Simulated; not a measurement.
NdBrO

```
Nd Br O
1.0
     4.00075    0.00000    0.00000
     0.00000    4.00075    0.00000
     0.00000    0.00000    9.17236
Nd Br O
2 2 2
Direct
  0.50000 0.00000 0.86861
  0.00000 0.50000 0.13139
  0.50000 0.00000 0.31307
  0.00000 0.50000 0.68693
  0.00000 0.00000 0.00000
  0.50000 0.50000 0.00000
```

Space group P4/nmm; a generated structure, not necessarily the stable one; computed without spin polarisation.

Method: DFT HSE06, scalar-relativistic, plane waves, PAW; 4f electrons in the core of a trivalent norm-conserving potential.

In a pseudopotential calculation such maps are meaningful between the atoms, not at the nuclei.

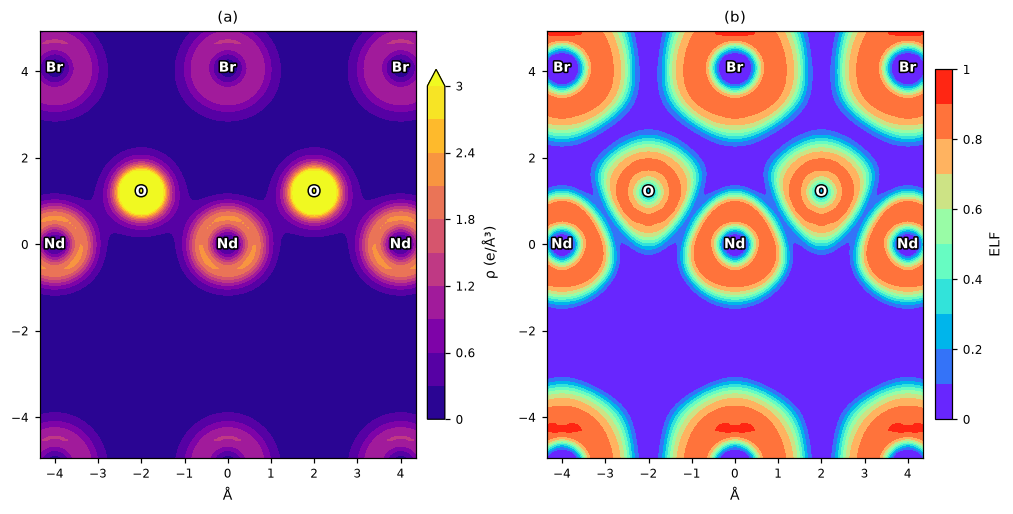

Figure 1. (a) valence pseudo-density; (b) ELF on the (010) plane of the conventional cell.

Describe what can be read from this map.

- The section cuts through Nd, Br and O sites.
- Nd–O (2.34 Å): ρ is about 0.47 e/Å³ halfway; the ELF peaks at about 0.85 in the valence shell of O, 0.6 Å from its nucleus, and drops to about 0.15 between the two atoms (no shared electron pair shows on this line).
- Between the atoms the lowest density in this plane is 0.005 e/Å³.
- The features right at Nd lie inside the core regions, where the map follows smoothed inner orbitals and isn't to be read closely.

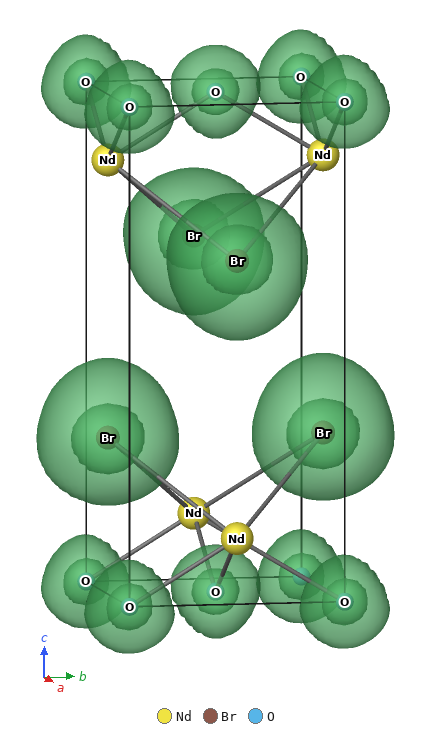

Figure 2. Isosurface of the electron localisation function at 0.75 (green), seen slightly off an axis. Core shells and regions of very low density are left out. Sticks mark near contacts.

What do the ELF domains correspond to?

At this value the surface marks out two regions wrapped around Br (the valence shell of each) and two regions wrapped around O (the valence shell of each), counted in one cell of 6 atoms. Regions shared between cells count once. Profiles from the grid: Nd–Br (3.28 Å): the ELF is about 0.15 at the midpoint: no shared electron pair shows on this line.

Metal or insulator at this level of theory?

It is gapped, with a Kohn–Sham gap of 5.9 eV on the k-point mesh, an upper bound to the gap of this method.

The HSE06 single point behind this (6 atoms in its input) took 38 min of wall time on one thread of Arm Neoverse V2, with a peak memory of 2.2 GiB. Command: `dft run input.yaml --threads 1 --pin off --max-ram 2816MiB --backend cpu --events-out ev --progress --plain --runs-dir out`. The host was shared with other jobs. The program was a development build.
